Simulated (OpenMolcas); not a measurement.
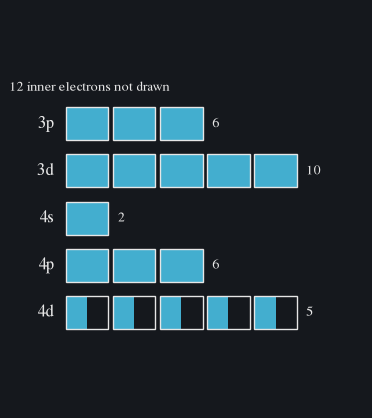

The outer shells of the leading configuration of the lowest level: a box for each of the 2l + 1 orbitals, shaded by the share of the shell that is filled, with the electron count at the right.

Multiconfigurational calculation for Rh⁴⁺

Rh⁴⁺. Computed at this level: state-averaged SS-CASPT2, IPEA shift 0.25, real shift 0.2 hartree, closed shells 4s 4p correlated, active space 5 electrons in the shell 4d, basis ANO-R1, X2C scalar Hamiltonian, spin-orbit coupling by RASSI with atomic mean-field integrals (OpenMolcas).

### Input file
```
&GATEWAY
Coord
1

Rh 0.0 0.0 0.0
Basis=ANO-R1
Group=XYZ
NoMove
AngMom=0.0 0.0 0.0
AMFI
&SEWARD
&RASSCF
FileOrb=start.orb
Symmetry=1
Spin=6
nActEl=5 0 0
Inactive=9 9
Ras2=5 0
CIRoot=1 1 1
SDav=1
CIMx=300
Iter=120 100
PrWF=0.3
OrbListing=Nothing
MaxOrb=0
Atom
>>> COPY $Project.JobIph JOB001
&RASSCF
FileOrb=start.orb
Symmetry=1
Spin=4
nActEl=5 0 0
Inactive=9 9
Ras2=5 0
CIRoot=24 24 1
SDav=24
CIMx=300
Iter=120 100
PrWF=0.3
OrbListing=Nothing
MaxOrb=0
Atom
>>> COPY $Project.JobIph JOB002
&RASSCF
FileOrb=start.orb
Symmetry=1
Spin=2
nActEl=5 0 0
Inactive=9 9
Ras2=5 0
CIRoot=75 75 1
SDav=75
CIMx=300
Iter=120 100
PrWF=0.3
OrbListing=Nothing
MaxOrb=0
Atom
>>> COPY $Project.JobIph JOB003
&RASSI
NrOfJobIphs=3 1 24 75
1
1 2 3 4 5 6 7 8 9 10 11 12 13 14 15 16 17 18 19 20 21 22 23 24
1 2 3 4 5 6 7 8 9 10 11 12 13 14 15 16 17 18 19 20 21 22 23 24 25 26 27
28 29 30 31 32 33 34 35 36 37 38 39 40 41 42 43 44 45 46 47 48 49 50 51
52 53 54 55 56 57 58 59 60 61 62 63 64 65 66 67 68 69 70 71 72 73 74 75
IphNames
JOB001
JOB002
JOB003
EJob
SpinOrbit
DIPRint=1.0
SOCoupling=1000.0
Subsets=2
MEES
Property=10
'ANGMOM' 1 'ANGMOM' 2 'ANGMOM' 3 'MLTPL  1' 1 'MLTPL  1' 2 'MLTPL  1' 3
'AMFI' 1 'AMFI' 2 'AMFI' 3 'MLTPL  2' 6
SOProperty=3
'ANGMOM' 1 'ANGMOM' 2 'ANGMOM' 3
>>> COPY JOB001 $Project.JobIph
&CASPT2
Multistate=1 1
Frozen=8 6
IPEA=0.25
Shift=0.2
MaxIter=60
WThr=0.0 0.3 0.05
PrWF=0.5
NoMix
>>> COPY JOB002 $Project.JobIph
&CASPT2
Multistate=24 1 2 3 4 5 6 7 8 9 10 11 12 13 14 15 16 17 18 19 20 21 22
23 24
Frozen=8 6
IPEA=0.25
Shift=0.2
MaxIter=60
WThr=0.0 0.3 0.05
PrWF=0.5
NoMix
>>> COPY JOB003 $Project.JobIph
&CASPT2
Multistate=75 1 2 3 4 5 6 7 8 9 10 11 12 13 14 15 16 17 18 19 20 21 22
23 24 25 26 27 28 29 30 31 32 33 34 35 36 37 38 39 40 41 42 43 44 45 46
47 48 49 50 51 52 53 54 55 56 57 58 59 60 61 62 63 64 65 66 67 68 69 70
71 72 73 74 75
NoMult
Frozen=8 6
IPEA=0.25
Shift=0.2
MaxIter=60
WThr=0.0 0.3 0.05
PrWF=0.5
NoMix
```

The file start.orb holds starting orbitals from an earlier step. A driver script formed the levels outside the program, from RASSI's spin-orbit matrix and the CASPT2 energies (for multi-state variants, the effective Hamiltonian), averaged over the components of each term or state. The log and the time are those of the CASPT2 step.

Run as:
```bash
OMP_NUM_THREADS=1 MOLCAS_MEM=1689 MOLCAS_PROJECT=a pymolcas a.inp > a.log  # once for each step of the input, in one work folder
```

### The program's output (extracts)
```
--- CASPT2 ---
Orbital specifications:
      -----------------------

      Symmetry species                           1   2
                                                ag  au
      Frozen orbitals                            8   6
      Inactive orbitals                          1   3
      Active orbitals                            5   0
      Secondary orbitals                         7  10
      Deleted orbitals                           0   0
      Number of basis functions                 21  19
Type of calculation                        SS-CASPT2
      Fock operator                              state-specific
      IPEA shift                                 0.25
      Real shift                                 0.20
      Imaginary shift                            0.00
      The input orbitals will be transformed to quasi-canonical
Reference energy:       -4777.7364185428
      E2 (Non-variational):      -0.2217732746
      Shift correction:          -0.0085207827
      E2 (Variational):          -0.2302940573
      Total energy:           -4777.9667126001
      Residual norm:              0.0000000875
      Reference weight:           0.95914
      Contributions to the CASPT2 correlation energy
      Active & Virtual Only:         -0.0495579177
      One Inactive Excited:          -0.1137975680
      Two Inactive Excited:          -0.0584177889
::    CASPT2 Root  1     Total energy:  -4777.96671260
--- CASPT2 ---
Orbital specifications:
      -----------------------

      Symmetry species                           1   2
                                                ag  au
      Frozen orbitals                            8   6
      Inactive orbitals                          1   3
      Active orbitals                            5   0
      Secondary orbitals                         7  10
      Deleted orbitals                           0   0
      Number of basis functions                 21  19
Type of calculation                        MS-CASPT2
      Fock operator                              state-specific
      IPEA shift                                 0.25
      Real shift                                 0.20
      Imaginary shift                            0.00
      The input orbitals will be transformed to quasi-canonical
Reference energy:       -4777.5987845583
      E2 (Non-variational):      -0.2308733329
      Shift correction:          -0.0089973435
      E2 (Variational):          -0.2398706765
      Total energy:           -4777.8386552348
      Residual norm:              0.0000000331
      Reference weight:           0.95695
      Contributions to the CASPT2 correlation energy
      Active & Virtual Only:         -0.0504730232
      One Inactive Excited:          -0.1227523865
      Two Inactive Excited:          -0.0576479232
Reference energy:       -4777.5987845583
      E2 (Non-variational):      -0.2310609076
      Shift correction:          -0.0090133184
      E2 (Variational):          -0.2400742260
      Total energy:           -4777.8388587843
      Residual norm:              0.0000000340
      Reference weight:           0.95688
      Contributions to the CASPT2 correlation energy
      Active & Virtual Only:         -0.0505201037
      One Inactive Excited:          -0.1228681654
      Two Inactive Excited:          -0.0576726385
::    CASPT2 Root  1     Total energy:  -4777.83865523
::    CASPT2 Root  2     Total energy:  -4777.83885878
::    CASPT2 Root  3     Total energy:  -4777.83864340
::    CASPT2 Root  4     Total energy:  -4777.83860630
::    CASPT2 Root  5     Total energy:  -4777.83866305
::    CASPT2 Root  6     Total energy:  -4777.83882175
::    CASPT2 Root  7     Total energy:  -4777.83851697
::    CASPT2 Root  8     Total energy:  -4777.83873552
::    CASPT2 Root  9     Total energy:  -4777.83869856
::    CASPT2 Root 10     Total energy:  -4777.82357099
::    CASPT2 Root 11     Total energy:  -4777.82371529
::    CASPT2 Root 12     Total energy:  -4777.82355762
::    CASPT2 Root 13     Total energy:  -4777.81465087
::    CASPT2 Root 14     Total energy:  -4777.81461846
::    CASPT2 Root 15     Total energy:  -4777.81460288
::    CASPT2 Root 16     Total energy:  -4777.81456820
::    CASPT2 Root 17     Total energy:  -4777.81455376
::    CASPT2 Root 18     Total energy:  -4777.75875175
::    CASPT2 Root 19     Total energy:  -4777.75863389
::    CASPT2 Root 20     Total energy:  -4777.75937208
::    CASPT2 Root 21     Total energy:  -4777.75895458
::    CASPT2 Root 22     Total energy:  -4777.75868235
::    CASPT2 Root 23     Total energy:  -4777.75885545
::    CASPT2 Root 24     Total energy:  -4777.75937048
::    MS-CASPT2 Root  1     Total energy:  -4777.83923776
::    MS-CASPT2 Root  2     Total energy:  -4777.83902940
::    MS-CASPT2 Root  3     Total energy:  -4777.83901143
::    MS-CASPT2 Root  4     Total energy:  -4777.83887457
::    MS-CASPT2 Root  5     Total energy:  -4777.83870267
::    MS-CASPT2 Root  6     Total energy:  -4777.83859279
--- CASPT2 ---
Orbital specifications:
      -----------------------

      Symmetry species                           1   2
                                                ag  au
      Frozen orbitals                            8   6
      Inactive orbitals                          1   3
      Active orbitals                            5   0
      Secondary orbitals                         7  10
      Deleted orbitals                           0   0
      Number of basis functions                 21  19
Type of calculation                        SS-CASPT2
      Fock operator                              state-specific
      IPEA shift                                 0.25
      Real shift                                 0.20
      Imaginary shift                            0.00
      The input orbitals will be transformed to quasi-canonical
Reference energy:       -4777.5391752608
      E2 (Non-variational):      -0.2302816575
      Shift correction:          -0.0089352648
      E2 (Variational):          -0.2392169223
      Total energy:           -4777.7783921831
      Residual norm:              0.0000008286
      Reference weight:           0.95723
      Contributions to the CASPT2 correlation energy
      Active & Virtual Only:         -0.0459602558
      One Inactive Excited:          -0.1318096807
      Two Inactive Excited:          -0.0525117210
Reference energy:       -4777.5391752608
      E2 (Non-variational):      -0.2301080174
      Shift correction:          -0.0089161704
      E2 (Variational):          -0.2390241878
      Total energy:           -4777.7781994486
      Residual norm:              0.0000008063
      Reference weight:           0.95732
      Contributions to the CASPT2 correlation energy
      Active & Virtual Only:         -0.0459006858
      One Inactive Excited:          -0.1317147432
      Two Inactive Excited:          -0.0524925885
::    CASPT2 Root  1     Total energy:  -4777.77839218
::    CASPT2 Root  2     Total energy:  -4777.77819945
::    CASPT2 Root  3     Total energy:  -4777.77819417
::    CASPT2 Root  4     Total energy:  -4777.77831487
::    CASPT2 Root  5     Total energy:  -4777.77815554
::    CASPT2 Root  6     Total energy:  -4777.77868360
::    CASPT2 Root  7     Total energy:  -4777.77822000
::    CASPT2 Root  8     Total energy:  -4777.77839735
::    CASPT2 Root  9     Total energy:  -4777.77819536
::    CASPT2 Root 10     Total energy:  -4777.77841955
::    CASPT2 Root 11     Total energy:  -4777.77888970
::    CASPT2 Root 12     Total energy:  -4777.77843798
::    CASPT2 Root 13     Total energy:  -4777.77813991
::    CASPT2 Root 14     Total energy:  -4777.76470857
::    CASPT2 Root 15     Total energy:  -4777.76481394
::    CASPT2 Root 16     Total energy:  -4777.76477297
::    CASPT2 Root 17     Total energy:  -4777.76478865
::    CASPT2 Root 18     Total energy:  -4777.76480035
::    CASPT2 Root 19     Total energy:  -4777.75910283
::    CASPT2 Root 20     Total energy:  -4777.75851040
::    CASPT2 Root 21     Total energy:  -4777.75850387
::    CASPT2 Root 22     Total energy:  -4777.75857599
::    CASPT2 Root 23     Total energy:  -4777.75905147
::    CASPT2 Root 24     Total energy:  -4777.75859511
::    CASPT2 Root 25     Total energy:  -4777.75894956
::    CASPT2 Root 26     Total energy:  -4777.74018273
::    CASPT2 Root 27     Total energy:  -4777.74014885
::    CASPT2 Root 28     Total energy:  -4777.74021299
::    CASPT2 Root 29     Total energy:  -4777.74020327
::    CASPT2 Root 30     Total energy:  -4777.74032938
```

### Spin-orbit levels, grouped by J and assigned (the lowest 25)

```
Configuration                  Level  E (eV)  LS purity (%)  Landé g
          4d⁵                  ⁶S₅/₂       0             99    1.997
          4d⁵                  ⁴G₅/₂   3.417             91    0.621
          4d⁵                  ⁴G₇/₂   3.473             97    0.992
          4d⁵                 ⁴G₁₁/₂   3.491             98    1.270
          4d⁵                  ⁴G₉/₂   3.504             99    1.172
          4d⁵                  ⁴P₅/₂   3.660             61    1.474
          4d⁵                  ⁴P₃/₂   3.740             68    1.557
          4d⁵                  ⁴P₁/₂   3.848             82    2.210
          4d⁵                  ⁴D₇/₂   4.127             95    1.416
          4d⁵                  ⁴D₁/₂   4.258             83    0.452
          4d⁵                  ⁴D₅/₂   4.320             66    1.423
          4d⁵                  ⁴D₃/₂   4.332             68    1.353
          4d⁵                 ²I₁₁/₂   5.072             92    0.938
          4d⁵                 ²I₁₃/₂   5.178            100    1.077
          4d⁵  J = 5/2 (even, mixed)   5.242             49    1.073
          4d⁵                  ²D₃/₂   5.394             64    0.670
          4d⁵  J = 7/2 (even, mixed)   5.562             51    1.169
          4d⁵                  ⁴F₉/₂   5.591             77    1.279
          4d⁵                  ⁴F₅/₂   5.701             84    1.014
          4d⁵                  ²F₇/₂   5.820             57    1.181
          4d⁵                  ⁴F₃/₂   5.891             64    0.552
          4d⁵                  ²H₉/₂   6.051             58    1.029
          4d⁵  J = 5/2 (even, mixed)   6.202             43    1.009
          4d⁵                  ²G₇/₂   6.279             89    0.919
          4d⁵                 ²H₁₁/₂   6.369             90    1.080
```

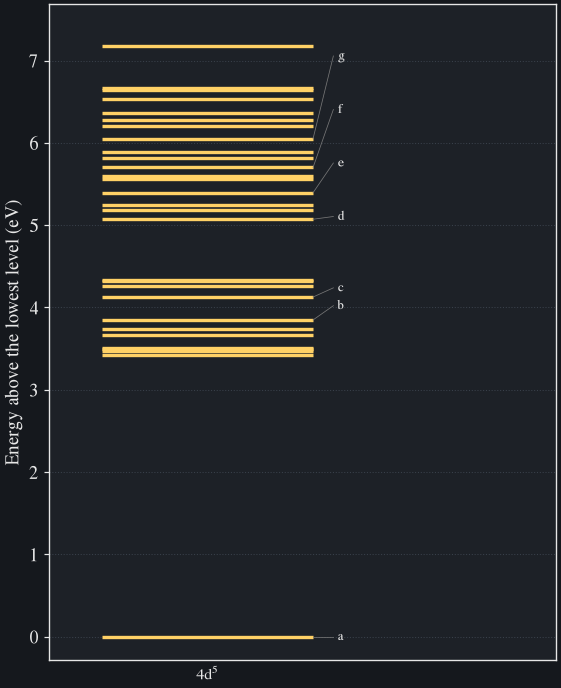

The lowest computed levels of Rh⁴⁺ (rhodium, Z = 45), 9 of them lettered. a: 4d⁵ ⁶S₅/₂ at 0; b: 4d⁵ ⁴P₁/₂ at 3.85 eV; c: 4d⁵ ⁴D₇/₂ at 4.13 eV; d: 4d⁵ ²I₁₁/₂ at 5.07 eV; e: 4d⁵ ²D₃/₂ at 5.39 eV; f: 4d⁵ ⁴F₅/₂ at 5.70 eV; g: 4d⁵ ²H₉/₂ at 6.05 eV; h: 4d⁵ ²H₁₁/₂ at 6.37 eV; i: 4d⁵ ²S₁/₂ at 7.18 eV.

### Key numbers

- outcome: converged
- lowest level: 4d⁵ ⁶S₅/₂
- first excited level: 4d⁵ ⁴G₅/₂, 27,561 cm⁻¹
- energy of the lowest spin-free term: −4777.96671 hartree
- energy of the lowest spin-orbit level: −4777.96866 hartree
- CASPT2 correlation energy: −0.2303 hartree
- largest spread among components of a term: 164.6 cm⁻¹
- lowest reference weight: 0.950
- hardware: 1 CPU thread, shared host
- wall time: 11 s

### Remarks

The components of ²I, which symmetry makes degenerate, are split by 165 cm⁻¹ in CASPT2, and those of 10 more by over 50 cm⁻¹. This is an artefact; the levels of such states rest on averages and are uncertain by about as much. The run is of multi-state type; this report uses its single-state energies. Limits: small basis contracted for the neutral atom, rough for a high charge; only configurations of the active space are included.
